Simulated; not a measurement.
**Run report: HCl, geometry relaxation**

System: HCl.
Method: RKS PBE0-D4/def2-TZVP.

Figures and captions count atoms from 1; the log counts them from 0 in places.

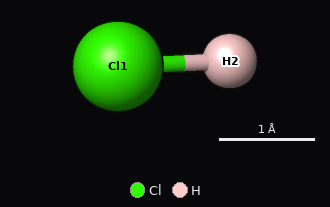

The structure as given in the input (ball-and-stick view, seen at a tilt; atoms are numbered from 1 in the order of the input).

## The input
```yaml
crystal:
  periodic: [false, false, false]
  atoms:
    - {symbol: Cl, position_ang: [2.780805, -2.534689, 1.750919]}
    - {symbol: H, position_ang: [1.570426, -2.180232, 1.509023]}
basis:
  gaussian: {orbitals: def2-TZVP}
hamiltonian: {xc: pbe0, dispersion: d4}
relax: {f_tol: 0.005, max_steps: 200}
```

Run on 4 threads of AMD EPYC, 31 GiB of memory available, shared host.

Launch command:
```bash
dft run in.yaml --threads 4 --pin off --events-out ev --progress --plain --max-ram 9574MiB
```

## Log
```
Functional definition: PBE0
  name "PBE0"
  cite "Adamo & Barone, J. Chem. Phys. 110, 6158 (1999) doi:10.1063/1.478522"
  cite "Perdew, Burke & Ernzerhof, Phys. Rev. Lett. 77, 3865 (1996) doi:10.1103/PhysRevLett.77.3865"
  parent pbe
  parameter a = 0.25
  parameter kappa = 0.804
  parameter beta = 0.06672455060314922
  exchange = (1 - a)*pbe_x(kappa = kappa, mu = beta*pi^2/3) + a*exact_x
  correlation = pbe_c(beta = beta)
312 factors; their error is unknown
mean field evaluation 1: about -12535.0592 eV, gradient 9.4e0 eV
mean field evaluation 2: about -12535.1403 eV, gradient 8.7e0 eV
mean field evaluation 4: about -12535.2774 eV, gradient 2.2e-1 eV
mean field evaluation 8: about -12535.3160 eV, gradient 5.7e-4 eV
mean field -12535.31599858 eV, -460.6643662056 hartree, gradient 4.2e-5 eV, S^2 0.000000; 0 other end points of the search recorded, 0 dependent functions left out
the calculation of the forces begins
reference -12535.31601396 eV, -460.6643667705 hartree; 9, 9 occupied and 34, 34 virtual orbitals, 312 factors
relax step   1: F+E_penalty+E_count = -12535.32058070 eV  Δ(F+E_penalty+E_count) = +0.000e0 eV  max|allowed force component| = 1.603e-1 eV/Å  Δτ_max = 0.0000 Å  (20 SCF iters, accepted)
these checks for a lower state are left out or cut short: starts, cluster_reference, orbital_swaps, neighbouring_geometries, increment
312 factors; their error is unknown
mean field evaluation 16: about -12535.3164 eV, gradient 9.6e-6 eV
mean field -12535.31638180 eV, -460.6643802884 hartree, gradient 9.9e-6 eV, S^2 0.000000; 0 other end points of the search recorded, 0 dependent functions left out
the calculation of the forces begins
reference -12535.31639715 eV, -460.6643808527 hartree; 9, 9 occupied and 34, 34 virtual orbitals, 312 factors
relax step   2: F+E_penalty+E_count = -12535.32096141 eV  Δ(F+E_penalty+E_count) = -3.807e-4 eV  max|allowed force component| = 6.538e-2 eV/Å  Δτ_max = 0.0016 Å  (25 SCF iters, accepted)
these checks for a lower state are left out or cut short: starts, cluster_reference, orbital_swaps, neighbouring_geometries, increment
312 factors; their error is unknown
mean field -12535.31645842 eV, -460.6643831041 hartree, gradient 6.6e-6 eV, S^2 0.000000; 0 other end points of the search recorded, 0 dependent functions left out
the calculation of the forces begins
reference -12535.31647376 eV, -460.6643836680 hartree; 9, 9 occupied and 34, 34 virtual orbitals, 312 factors
relax step   3: F+E_penalty+E_count = -12535.32103631 eV  Δ(F+E_penalty+E_count) = -7.490e-5 eV  max|allowed force component| = 5.733e-4 eV/Å  Δτ_max = 0.0011 Å  (19 SCF iters, accepted)
312 factors; their error is unknown
mean field evaluation 32: about -12535.2776 eV, gradient 6.1e-1 eV
```

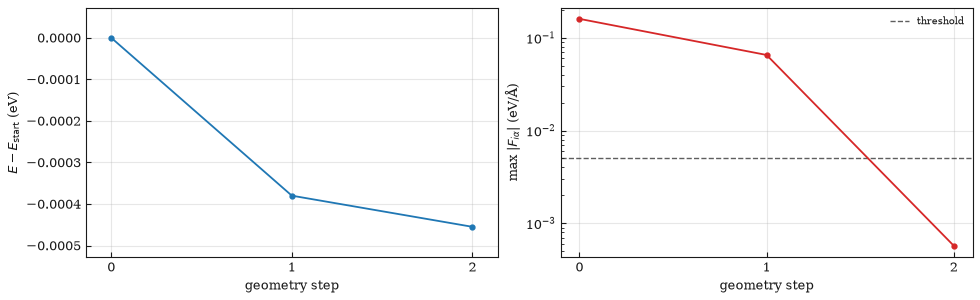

Progress of the relaxation, step by step (the first geometry is step 0 here and step 1 in the log). After 2 geometry steps the energy has fallen by next to nothing (0.0 eV). The largest force component goes from 0.16 to 0.00057 eV/Å. The atoms keep their places after the best rigid fit (all moves are under 0.005 Å). Among the contacts that change: Cl1–H2 1.284 → 1.279 Å. (Atoms are counted from 1 in the order of the input.)

```
mean field -12535.31645842 eV, -460.6643831041 hartree, gradient 6.7e-6 eV, S^2 0.000000; 1 other end points of the search recorded, 0 dependent functions left out
the calculation of the forces begins
reference -12535.31647376 eV, -460.6643836680 hartree; 9, 9 occupied and 34, 34 virtual orbitals, 312 factors
Total energy: -12535.32105165 eV, -460.6645519025 hartree
Atom 0 at     2.778284    -2.533951     1.750415 Å, force     0.000573    -0.000168     0.000115 eV/Å
Atom 1 at     1.572947    -2.180970     1.509527 Å, force    -0.000573     0.000168    -0.000115 eV/Å
Dipole moment:    -0.247515     0.072484    -0.049466 e Å
```

## Trajectory as extended XYZ (Å, eV, eV/Å), 3 frames, from step=1 to step=3
```
2
Properties=species:S:1:pos:R:3:forces:R:3 step=1 energy=-12535.32058
Cl    2.7808   -2.5347    1.7509   -0.1603   0.0469  -0.0320
H     1.5704   -2.1802    1.5090    0.1603  -0.0469   0.0320
2
Properties=species:S:1:pos:R:3:forces:R:3 step=2 energy=-12535.32096
Cl    2.7793   -2.5343    1.7506   -0.0654   0.0191  -0.0131
H     1.5719   -2.1807    1.5093    0.0654  -0.0191   0.0131
2
Properties=species:S:1:pos:R:3:forces:R:3 step=3 energy=-12535.32104
Cl    2.7783   -2.5340    1.7504    0.0006  -0.0002   0.0001
H     1.5729   -2.1810    1.5095   -0.0006   0.0002  -0.0001
```

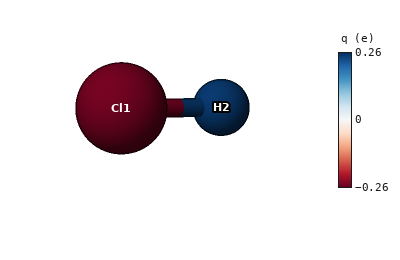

Mulliken charges, as the colour of each atom (ball-and-stick view, seen at a tilt; atoms are numbered from 1 in the order of the input). By element: Cl −0.25 and H +0.25 e.

## Key numbers

- outcome: converged
- total energy: −12535.3211 eV
- mean-field energy: −12535.3165 eV
- dispersion energy: −0.0046 eV
- SCF solution under orbital rotations: stable
- largest force (length of the vector) at the end: 0.001 eV/Å
- dipole moment: 1.26 D
- wall time: 0.75 s (CPU time 2 s)
- peak memory: 0.54 GiB
